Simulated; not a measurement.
# Geometry relaxation, with input and output: SrTiSi$_{3}$O$_{3}$ (part 1 of 3)

SrTiSi$_{3}$O$_{3}$ (interface cell, 16 atoms in the cell), computed with DFT PBE, scalar-relativistic, plane waves, PAW, no spin polarisation.

The structure derives from an entry of the Crystallography Open Database. It belongs to a series of runs on one base structure; here: film shifted by (0.5, 0.5) in the plane. Figures and captions count atoms from 1; the log counts them from 0 in places.

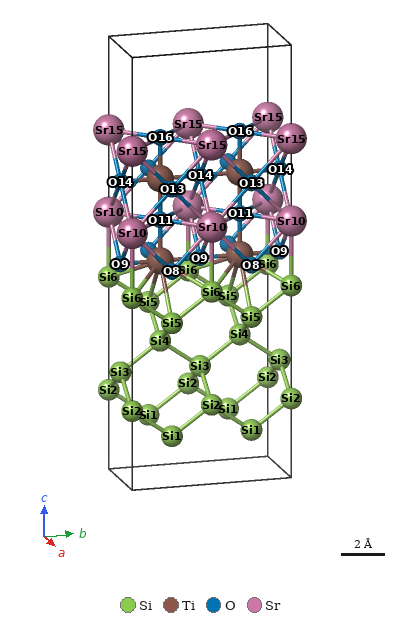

*The input geometry (ball-and-stick view of the 1 × 2 repeat of the cell, with the vacuum cut short, seen slightly off an axis; atoms are numbered from 1 in the order of the input).*

**Input file**
```yaml
crystal:
  lattice:
    - [3.8677060746, 0.0, 0.0]
    - [0.0, 3.8677060746, 0.0]
    - [0.0, 0.0, 28.9516081968]
  atoms:
    - { symbol: Si, position: [0.0, 0.5, 0.2590529669] }
    - { symbol: Si, position: [0.0, 0.0, 0.306284906] }
    - { symbol: Si, position: [0.5, 0.0, 0.3535168452] }
    - { symbol: Si, position: [0.5, 0.5, 0.4007487843] }
    - { symbol: Si, position: [0.0, 0.5, 0.4479807235] }
    - { symbol: Si, position: [0.0, 0.0, 0.4952126626] }
    - { symbol: Ti, position: [0.5, 0.5, 0.5345887136] }
    - { symbol: O, position: [0.0, 0.5, 0.5345887136] }
    - { symbol: O, position: [0.5, 0.0, 0.5345887136] }
    - { symbol: Sr, position: [0.0, 0.0, 0.6033748201] }
    - { symbol: O, position: [0.5, 0.5, 0.6033748201] }
    - { symbol: Ti, position: [0.5, 0.5, 0.6721609266] }
    - { symbol: O, position: [0.0, 0.5, 0.6721609266] }
    - { symbol: O, position: [0.5, 0.0, 0.6721609266] }
    - { symbol: Sr, position: [0.0, 0.0, 0.7409470331] }
    - { symbol: O, position: [0.5, 0.5, 0.7409470331] }
basis:
  ecutwfc: 420
kpoints:
  mp_grid: { grid: [7, 7, 1] }
hamiltonian:
  xc: pbe
scf:
  occupations: { method: gaussian, width: 0.05 }
output:
  forces: true
  eigenvalues: true
  populations: true
  write_density: true
  write_potential: true
  elf: true
  volumetric_format: npy
relax:
  adjacent_minimum: "off"
  f_tol: 0.03
  max_steps: 70
efield:
  axis: 3
  dipole_correction: true
  ramp_width: 0.04
```

Command:
```bash
dft run input.yaml --threads 4 --pin off --max-ram 10240MiB --backend cpu --events-out ev --progress --plain --runs-dir out
```

**What the program printed**
```
Engine: dft, x86_64-unknown-linux-gnu
Pseudopotentials: kind: paw
Pseudopotential: Si, paw, valence charge 4, recommended cutoff 420 eV (normal), Si.paw
Pseudopotential: Ti, paw, valence charge 12, recommended cutoff 420 eV (normal), Ti.paw
Pseudopotential: O, paw, valence charge 6, recommended cutoff 420 eV (normal), O.paw
Pseudopotential: Sr, paw, valence charge 10, recommended cutoff 420 eV (normal), Sr.paw
Functional definition: PBE
  parameter kappa = 0.804
  parameter beta = 0.06672455060314922
  exchange = pbe_x(kappa = kappa, mu = beta*pi^2/3)
  correlation = pbe_c(beta = beta)
Crystal: 16 atoms, lattice volume = 433.091 Å³
Basis set: ecut = 420 eV, 8529 PW (Γ), exchange–correlation on 54×54×400 points (8 copies of the dense FFT grid, shifted against one another)
Bands: 68, of which v1, the nominal top of the filled ones, is band 52 counted from 1 (51 counted from 0)
Symmetry: 4 space group operations
Space group: Pmm2 (ITA 25), of the structure as read, at distance tolerance 7.6e-5 Å
k-points: 16 of 49
Non-local potential: Si, projectors of the file, l = 0: 2, l = 1: 2, l = 2: 2
Non-local potential: Ti, projectors of the file, l = 0: 3, l = 1: 2, l = 2: 3, l = 3: 1
Non-local potential: O, projectors of the file, l = 0: 2, l = 1: 2, l = 2: 1
Non-local potential: Sr, projectors of the file, l = 0: 3, l = 1: 2, l = 2: 2
PAW form: soft (Blöchl's): semilocal exchange-correlation on the pseudo side does not see the compensation charge
PAW one-centre angular grid: Si, 110 points (default); XC on 64 Gauss nodes
PAW one-centre angular grid: Ti, 590 points (default); XC on 64 Gauss nodes
PAW one-centre angular grid: O, 110 points (default); XC on 64 Gauss nodes
PAW one-centre angular grid: Sr, 110 points (default); XC on 64 Gauss nodes
Initial density: superposition of atomic densities (neutral atoms: chi_scale 0, normalization atom), corrected by the library's trained network
Initial wavefunctions: pseudopotential atomic-orbital guess
Functional: x = pbe(κ = 0.804, μ = 0.2195149727645171), c = pbe(β = 0.06672455060314922)
SCF iter   1: F=—  HF=-19316.398941 eV  |F-HF|=—  |Δ(HF+E_count)|=         —  Δρ=7.95e-3  dr2=2.84e0  ethr=1.77e-3  p=0.314 e·Å  D=1.31e-1 V/Å  ΔV_dip=-3.80 eV  dr2_dipole=8.86e-1  V_vac-E_F(+/−)=1.30/5.10 eV  ⟨swp⟩=10.8  Hψ=6394  notcnv=0  defer=21
efield: sawtooth ramp at fractional position 0.9800 (placed from the atoms, in the widest stretch of the axis that holds none; the zero of the levels goes with the place), width 0.0400; the density the first Hamiltonian is built on has a dipole p = 0.314 e·Å; the dipole correction subtracts the counter field D = 1.31e-1 V/Å, which shifts the + side's vacuum level by -3.80 eV against the − side's; the planar-averaged density in the ramp window peaks in size at 3.3e-5 e/Å³
preconditioner: auto → LDOS  [metal: Δε(μ)=0.003 eV  Ē_g=10.640 eV  σ=0.050 eV  W_gap=0.04  n_scr=70 (ndim 8)  ℏωp=16.4 eV  f_vac=0.412  D(μ)=8.23/eV (n_scr^D=52)  β→1.0]
SCF iter   2: F=—  HF=-19316.297046 eV  |F-HF|=—  |Δ(HF+E_count)|=   1.02e-1  Δρ=4.61e-3  dr2=1.79e-1  ethr=1.77e-3  p=0.333 e·Å  D=1.39e-1 V/Å  ΔV_dip=-4.03 eV  dr2_dipole=2.13e-3  V_vac-E_F(+/−)=1.33/5.37 eV  ⟨swp⟩=2.1  Hψ=1392  notcnv=0  defer=107
SCF iter   3: F=—  HF=-19316.286272 eV  |F-HF|=—  |Δ(HF+E_count)|=   1.08e-2  Δρ=2.68e-3  dr2=4.66e-2  ethr=1.72e-4  p=0.334 e·Å  D=1.39e-1 V/Å  ΔV_dip=-4.04 eV  dr2_dipole=5.04e-5  V_vac-E_F(+/−)=1.31/5.34 eV  ⟨swp⟩=2.2  Hψ=1540  notcnv=0  defer=119
SCF iter   4: F=—  HF=-19316.287209 eV  |F-HF|=—  |Δ(HF+E_count)|=   9.37e-4  Δρ=2.79e-3  dr2=4.67e-2  ethr=4.48e-5  p=0.335 e·Å  D=1.40e-1 V/Å  ΔV_dip=-4.05 eV  dr2_dipole=1.13e-7  V_vac-E_F(+/−)=1.31/5.36 eV  ⟨swp⟩=2.2  Hψ=1832  notcnv=0  defer=118
SCF iter   5: F=—  HF=-19316.281949 eV  |F-HF|=—  |Δ(HF+E_count)|=   5.26e-3  Δρ=1.17e-3  dr2=1.69e-2  ethr=4.48e-5  p=0.336 e·Å  D=1.40e-1 V/Å  ΔV_dip=-4.06 eV  dr2_dipole=9.79e-6  V_vac-E_F(+/−)=1.30/5.36 eV  ⟨swp⟩=2.1  Hψ=1640  notcnv=0  defer=112
SCF iter   6: F=—  HF=-19316.279374 eV  |F-HF|=—  |Δ(HF+E_count)|=   2.58e-3  Δρ=7.09e-4  dr2=4.88e-3  ethr=1.62e-5  p=0.337 e·Å  D=1.41e-1 V/Å  ΔV_dip=-4.08 eV  dr2_dipole=2.21e-4  V_vac-E_F(+/−)=1.28/5.36 eV  ⟨swp⟩=2.0  Hψ=1315  notcnv=0  defer=112
SCF iter   7: F=—  HF=-19316.279137 eV  |F-HF|=—  |Δ(HF+E_count)|=   2.37e-4  Δρ=4.68e-4  dr2=1.33e-3  ethr=4.69e-6  p=0.338 e·Å  D=1.41e-1 V/Å  ΔV_dip=-4.09 eV  dr2_dipole=3.13e-5  V_vac-E_F(+/−)=1.27/5.36 eV  ⟨swp⟩=2.1  Hψ=1650  notcnv=0  defer=112
SCF iter   8: F=—  HF=-19316.278959 eV  |F-HF|=—  |Δ(HF+E_count)|=   1.78e-4  Δρ=1.44e-4  dr2=2.12e-4  ethr=1.28e-6  p=0.338 e·Å  D=1.41e-1 V/Å  ΔV_dip=-4.09 eV  dr2_dipole=5.69e-6  V_vac-E_F(+/−)=1.27/5.36 eV  ⟨swp⟩=2.2  Hψ=1557  notcnv=0  defer=112
SCF iter   9: F=—  HF=-19316.278989 eV  |F-HF|=—  |Δ(HF+E_count)|=   2.96e-5  Δρ=5.54e-5  dr2=3.36e-5  ethr=2.03e-7  p=0.339 e·Å  D=1.41e-1 V/Å  ΔV_dip=-4.10 eV  dr2_dipole=9.26e-8  V_vac-E_F(+/−)=1.27/5.36 eV  ⟨swp⟩=2.1  Hψ=1410  notcnv=0  defer=112
SCF iter  10: F=-19316.278990 eV  HF=-19316.278996 eV  |F-HF|=6.14e-6  |Δ(HF+E_count)|=   7.04e-6  Δρ=2.71e-5  dr2=9.01e-6  ethr=2.16e-8  p=0.339 e·Å  D=1.42e-1 V/Å  ΔV_dip=-4.10 eV  dr2_dipole=1.70e-6  V_vac-E_F(+/−)=1.26/5.36 eV  ⟨swp⟩=27.0  Hψ=14148  notcnv=0
WARN: efield: at this solve's end the planar-averaged density reaches 2.74e-5 e/Å³ inside the ramp window [0.9455, 0.0545] (bound 1e-5 e/Å³); the window's nearer edge stands 5.92 Å from this solve's nearest atom along the axis. Its work functions, free energy, forces, stress, dipole, levels and responses can be off, and this figure does not tell by how much. A short vacuum, a low `basis.ecutwfc` or `basis.ecutrho_ratio` and negative occupations (`scf.occupations.method`) can put density there. See the manual's quickstart, § The vacuum guard
SCF 1 converged in 10 iterations: F = -19316.278990 eV  dr2 = 9.01e-6
  greatest PAW one-centre occupation: 0.999 electrons in one spin orbital (limit 2), on the Ti atom at site 11 (counted from 0), in its partial waves of l = 0
relax step   1: F+E_penalty+E_count = -19316.27898951 eV  Δ(F+E_penalty+E_count) = +0.000e0 eV  max|allowed force component| = 2.051e0 eV/Å  Δτ_max = 0.0000 Å  (10 SCF iters, dr2 threshold 2.25e-5 eV, accepted)
Initial density: handed on by an earlier stage of this run
Initial wavefunctions: those handed on with the density
iter 1 solved again at ethr=2.59e-3 eV; its pass at ethr=3.10e-3 eV (dr2=2.70e0 eV) is discarded
SCF iter   1: F=—  HF=-19316.933804 eV  |F-HF|=—  |Δ(HF+E_count)|=         —  Δρ=9.99e-3  dr2=2.63e0  ethr=2.59e-3  p=0.339 e·Å  D=1.42e-1 V/Å  ΔV_dip=-4.10 eV  dr2_dipole=2.27e-1  V_vac-E_F(+/−)=1.16/5.25 eV  ⟨swp⟩=1.0  Hψ=4502  notcnv=0  defer=106
efield: sawtooth ramp at fractional position 0.9800 (handed on by an earlier solve), width 0.0400; the density the first Hamiltonian is built on has a dipole p = 0.339 e·Å; the dipole correction subtracts the counter field D = 1.42e-1 V/Å, which shifts the + side's vacuum level by -4.10 eV against the − side's; the planar-averaged density in the ramp window peaks in size at 3.1e-5 e/Å³
preconditioner: auto → LDOS  [metal: Δε(μ)=0.045 eV  Ē_g=10.819 eV  σ=0.050 eV  W_gap=0.48  n_scr=70 (ndim 8)  ℏωp=16.4 eV  f_vac=0.417  D(μ)=5.99/eV (n_scr^D=14)  β→1.0]
SCF iter   2: F=—  HF=-19316.899784 eV  |F-HF|=—  |Δ(HF+E_count)|=   3.40e-2  Δρ=7.52e-3  dr2=6.91e-1  ethr=2.53e-3  p=0.275 e·Å  D=1.15e-1 V/Å  ΔV_dip=-3.33 eV  dr2_dipole=6.73e-2  V_vac-E_F(+/−)=2.09/5.42 eV  ⟨swp⟩=3.0  Hψ=1288  notcnv=0  defer=106
SCF iter   3: F=—  HF=-19316.857715 eV  |F-HF|=—  |Δ(HF+E_count)|=   4.21e-2  Δρ=3.87e-3  dr2=1.80e-1  ethr=6.65e-4  p=0.303 e·Å  D=1.27e-1 V/Å  ΔV_dip=-3.67 eV  dr2_dipole=1.36e-2  V_vac-E_F(+/−)=1.70/5.37 eV  ⟨swp⟩=2.1  Hψ=1631  notcnv=0  defer=110
SCF iter   4: F=—  HF=-19316.847450 eV  |F-HF|=—  |Δ(HF+E_count)|=   1.03e-2  Δρ=9.23e-4  dr2=8.88e-3  ethr=1.73e-4  p=0.288 e·Å  D=1.20e-1 V/Å  ΔV_dip=-3.48 eV  dr2_dipole=3.32e-4  V_vac-E_F(+/−)=1.88/5.36 eV  ⟨swp⟩=2.1  Hψ=1404  notcnv=0  defer=110
SCF iter   5: F=—  HF=-19316.845142 eV  |F-HF|=—  |Δ(HF+E_count)|=   2.31e-3  Δρ=4.61e-4  dr2=2.71e-3  ethr=8.54e-6  p=0.288 e·Å  D=1.20e-1 V/Å  ΔV_dip=-3.48 eV  dr2_dipole=1.43e-4  V_vac-E_F(+/−)=1.88/5.36 eV  ⟨swp⟩=2.8  Hψ=1757  notcnv=0  defer=110
SCF iter   6: F=—  HF=-19316.845026 eV  |F-HF|=—  |Δ(HF+E_count)|=   1.16e-4  Δρ=2.47e-4  dr2=1.46e-3  ethr=2.60e-6  p=0.286 e·Å  D=1.19e-1 V/Å  ΔV_dip=-3.45 eV  dr2_dipole=1.37e-4  V_vac-E_F(+/−)=1.91/5.36 eV  ⟨swp⟩=2.0  Hψ=1220  notcnv=0  defer=110
SCF iter   7: F=—  HF=-19316.844986 eV  |F-HF|=—  |Δ(HF+E_count)|=   4.06e-5  Δρ=1.61e-4  dr2=3.77e-4  ethr=1.40e-6  p=0.286 e·Å  D=1.20e-1 V/Å  ΔV_dip=-3.46 eV  dr2_dipole=2.84e-5  V_vac-E_F(+/−)=1.90/5.36 eV  ⟨swp⟩=1.6  Hψ=1030  notcnv=0  defer=110
SCF iter   8: F=-19316.844950 eV  HF=-19316.844970 eV  |F-HF|=2.02e-5  |Δ(HF+E_count)|=   1.54e-5  Δρ=6.44e-5  dr2=2.52e-5  ethr=9.62e-8  p=0.286 e·Å  D=1.19e-1 V/Å  ΔV_dip=-3.46 eV  dr2_dipole=2.47e-7  V_vac-E_F(+/−)=1.90/5.36 eV  ⟨swp⟩=28.2  Hψ=15071  notcnv=0
SCF 2 converged in 8 iterations: F = -19316.844950 eV  dr2 = 2.52e-5
[... from here on the iterations of each SCF are left out, up to the last one ...]
relax step   2: F+E_penalty+E_count = -19316.84494997 eV  Δ(F+E_penalty+E_count) = -5.660e-1 eV  max|allowed force component| = 1.237e0 eV/Å  Δτ_max = 0.1950 Å  (8 SCF iters, dr2 threshold 1.00e-4 eV, accepted)
efield: sawtooth ramp at fractional position 0.9800 (handed on by an earlier solve), width 0.0400; the density the first Hamiltonian is built on has a dipole p = 0.286 e·Å; the dipole correction subtracts the counter field D = 1.19e-1 V/Å, which shifts the + side's vacuum level by -3.46 eV against the − side's; the planar-averaged density in the ramp window peaks in size at 1.1e-6 e/Å³
preconditioner: auto → LDOS  [metal: Δε(μ)=0.037 eV  Ē_g=10.793 eV  σ=0.050 eV  W_gap=0.36  n_scr=70 (ndim 8)  ℏωp=16.4 eV  f_vac=0.403  D(μ)=7.53/eV (n_scr^D=44)  β→1.0]
SCF 3 converged in 7 iterations: F = -19317.312439 eV  dr2 = 6.75e-5
  Residual-converged pass: ⟨swp⟩=1.0  Hψ=1152  notcnv=0  max |occ|·‖R‖ = 7.0e-9 eV (tolerance 1.0e-8 eV)  dr2=6.75e-5  dr2_onsite=1.17e-6  max |Δocc| = 3.8e-10
relax step   3: F+E_penalty+E_count = -19317.31243897 eV  Δ(F+E_penalty+E_count) = -4.675e-1 eV  max|allowed force component| = 1.394e0 eV/Å  Δτ_max = 0.1985 Å  (7 SCF iters, dr2 threshold 9.56e-5 eV, accepted)
efield: sawtooth ramp at fractional position 0.9800 (handed on by an earlier solve), width 0.0400; the density the first Hamiltonian is built on has a dipole p = 0.329 e·Å; the dipole correction subtracts the counter field D = 1.37e-1 V/Å, which shifts the + side's vacuum level by -3.98 eV against the − side's; the planar-averaged density in the ramp window peaks in size at 4.1e-6 e/Å³
preconditioner: auto → LDOS  [metal: Δε(μ)=0.030 eV  Ē_g=10.793 eV  σ=0.050 eV  W_gap=0.30  n_scr=70 (ndim 8)  ℏωp=16.4 eV  f_vac=0.395  D(μ)=4.28/eV (n_scr^D=12)  β→1.0]
WARN: efield: at this solve's end the planar-averaged density reaches 5.51e-5 e/Å³ inside the ramp window [0.9455, 0.0545] (bound 1e-5 e/Å³); the window's nearer edge stands 5.58 Å from this solve's nearest atom along the axis. Its work functions, free energy, forces, stress, dipole, levels and responses can be off, and this figure does not tell by how much. A short vacuum, a low `basis.ecutwfc` or `basis.ecutrho_ratio` and negative occupations (`scf.occupations.method`) can put density there. See the manual's quickstart, § The vacuum guard
SCF 4 converged in 11 iterations: F = -19317.638736 eV  dr2 = 2.70e-5
relax step   4: F+E_penalty+E_count = -19317.63873625 eV  Δ(F+E_penalty+E_count) = -3.263e-1 eV  max|allowed force component| = 7.600e-1 eV/Å  Δτ_max = 0.2000 Å  (11 SCF iters, dr2 threshold 1.00e-4 eV, accepted)
efield: sawtooth ramp at fractional position 0.9800 (handed on by an earlier solve), width 0.0400; the density the first Hamiltonian is built on has a dipole p = 0.333 e·Å; the dipole correction subtracts the counter field D = 1.39e-1 V/Å, which shifts the + side's vacuum level by -4.03 eV against the − side's; the planar-averaged density in the ramp window peaks in size at 5.9e-5 e/Å³
preconditioner: auto → LDOS  [metal: Δε(μ)=0.019 eV  Ē_g=10.757 eV  σ=0.050 eV  W_gap=0.21  n_scr=70 (ndim 8)  ℏωp=16.3 eV  f_vac=0.384  D(μ)=7.22/eV (n_scr^D=36)  β→1.0]
WARN: efield: at this solve's end the planar-averaged density reaches 6.49e-5 e/Å³ inside the ramp window [0.9455, 0.0545] (bound 1e-5 e/Å³); the window's nearer edge stands 5.42 Å from this solve's nearest atom along the axis. Its work functions, free energy, forces, stress, dipole, levels and responses can be off, and this figure does not tell by how much. A short vacuum, a low `basis.ecutwfc` or `basis.ecutrho_ratio` and negative occupations (`scf.occupations.method`) can put density there. See the manual's quickstart, § The vacuum guard
SCF 5 converged in 11 iterations: F = -19317.726513 eV  dr2 = 2.45e-5
relax step   5: F+E_penalty+E_count = -19317.72651277 eV  Δ(F+E_penalty+E_count) = -8.778e-2 eV  max|allowed force component| = 3.860e-1 eV/Å  Δτ_max = 0.1868 Å  (11 SCF iters, dr2 threshold 1.00e-4 eV, accepted)
efield: sawtooth ramp at fractional position 0.9800 (handed on by an earlier solve), width 0.0400; the density the first Hamiltonian is built on has a dipole p = 0.339 e·Å; the dipole correction subtracts the counter field D = 1.41e-1 V/Å, which shifts the + side's vacuum level by -4.09 eV against the − side's; the planar-averaged density in the ramp window peaks in size at 6.5e-5 e/Å³
preconditioner: auto → LDOS  [metal: Δε(μ)=0.024 eV  Ē_g=10.728 eV  σ=0.050 eV  W_gap=0.27  n_scr=70 (ndim 8)  ℏωp=16.4 eV  f_vac=0.391  D(μ)=6.89/eV (n_scr^D=34)  β→1.0]
WARN: efield: at this solve's end the planar-averaged density reaches 7.22e-5 e/Å³ inside the ramp window [0.9455, 0.0545] (bound 1e-5 e/Å³); the window's nearer edge stands 5.50 Å from this solve's nearest atom along the axis. Its work functions, free energy, forces, stress, dipole, levels and responses can be off, and this figure does not tell by how much. A short vacuum, a low `basis.ecutwfc` or `basis.ecutrho_ratio` and negative occupations (`scf.occupations.method`) can put density there. See the manual's quickstart, § The vacuum guard
SCF 6 converged in 9 iterations: F = -19317.763613 eV  dr2 = 2.32e-5
```

The PBE relaxation behind this (16 atoms in its input) needed 4.2 min of wall time on 4 threads of Intel Xeon at 2.7 GHz, with a peak memory of 1.2 GiB. The host was shared with other jobs. The program was a development build.
